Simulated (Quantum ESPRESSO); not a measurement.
# Density of states of MgSe by PBEsol and PBEsol with spin–orbit coupling

MgSe (space group Fm3̄m, No. 225), with a = 5.451 Å. The same cell was run in Quantum ESPRESSO with PBEsol and PBEsol with spin–orbit coupling. Each set counts from its own valence-band top. Curves are smoothed (Gaussian, σ = 0.1 eV).

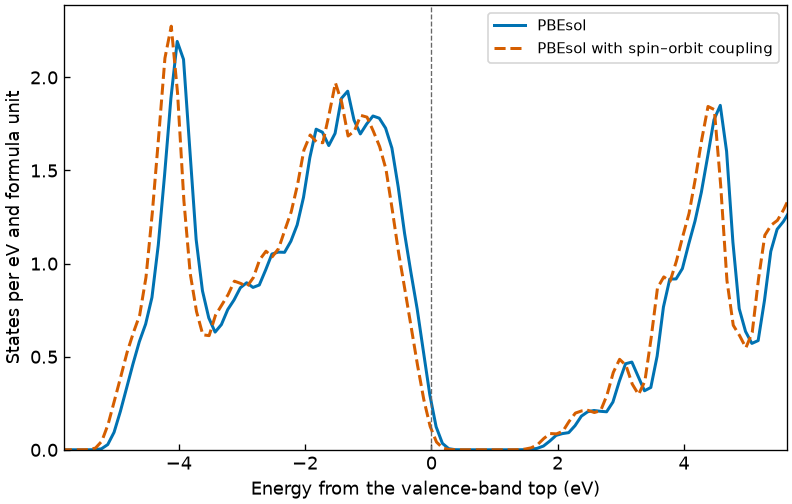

Means are taken over the group of filled bands that holds most of a shell.

| level | gap (eV) | mean energy of filled Se 4p (eV) | mean energy of filled Se 4s (eV) |
| --- | --- | --- | --- |
| PBEsol | 1.77 | −2.17 | −11.86 |
| PBEsol with spin–orbit coupling | 1.63 | −2.31 | −11.99 |

The gap is 0.14 eV wider with PBEsol. Counted from the valence-band top, the filled Se 4p states lie at −2.17 eV on average with PBEsol and at −2.31 eV with PBEsol with spin–orbit coupling. A mean energy doesn't show how spin–orbit coupling splits a shell; the curves do.

Unless a measurement is named, the values are calculated.

Measured cost of this study's runs, whether or not they are used above (MgSe, 2 atoms, k-mesh 10×10×10), all on 4 MPI ranks of Arm Neoverse V2, shared host:

| program | run | level | cutoff | wall time |
| --- | --- | --- | --- | --- |
| Quantum ESPRESSO's pw.x | SCF | PBEsol | 544.2 eV | 4.2 s |
| Quantum ESPRESSO's projwfc.x | projections | PBEsol | 544.2 eV | 1 s |
| Quantum ESPRESSO's pw.x | SCF | PBEsol, spin-orbit | 1170.1 eV | 55 s |
| Quantum ESPRESSO's projwfc.x | projections | PBEsol, spin-orbit | 1170.1 eV | 1.6 s |

Each time is that of one step. Some steps read the files of earlier runs, which need not all be listed here.

[This study's Quantum ESPRESSO runs used version 7.5.]
